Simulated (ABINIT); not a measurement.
# Bands of Mg₂Ge along high-symmetry lines

Mg₂Ge, cubic, space group Fm3̄m (No. 225); a = 6.378 Å. These bands were computed with PBE in ABINIT (a plane-wave cutoff of 1524 eV). Dots are the computed points. Zero is the top of the valence band.

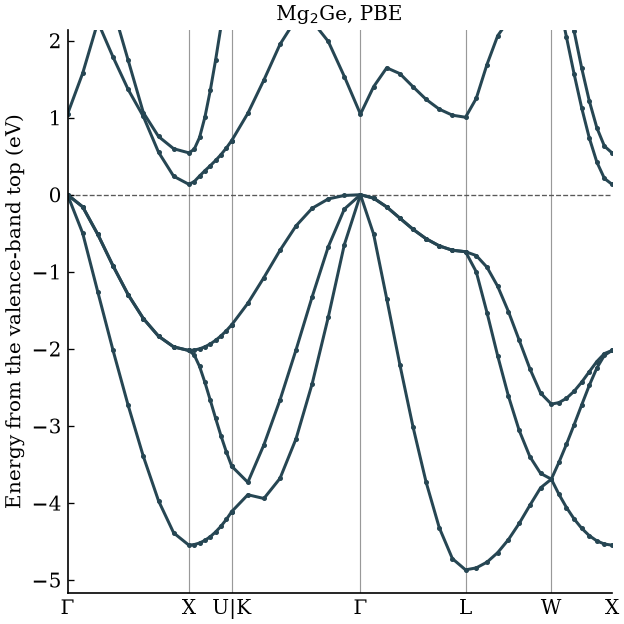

## Exercises

1. Where on the path does the valence band peak?
2. Where does the lowest empty state lie?
3. Is the gap on this path direct, and how large is it?

## Answers

1. At Γ.
2. At X.
3. Indirect, 0.14 eV; the smallest vertical gap is 1.05 eV.

PBE as a rule gives too small a gap, so the measured one is probably larger. The run leaves out spin–orbit coupling, which splits some of these bands by up to a few tenths of an eV.

Measured cost of this study's runs, whether or not they are used above (ABINIT, PBE, Mg2Ge, 3 atoms, cutoff 56 Ha), all on 4 MPI ranks of AMD EPYC 9R45 (Zen 5), shared host:

| run | k-mesh | wall time |
| --- | --- | --- |
| SCF | 6×6×6 | 21 s |
| bands | – | 27 s |

Each time is that of one step. Some steps read the files of earlier runs, which need not all be listed here.
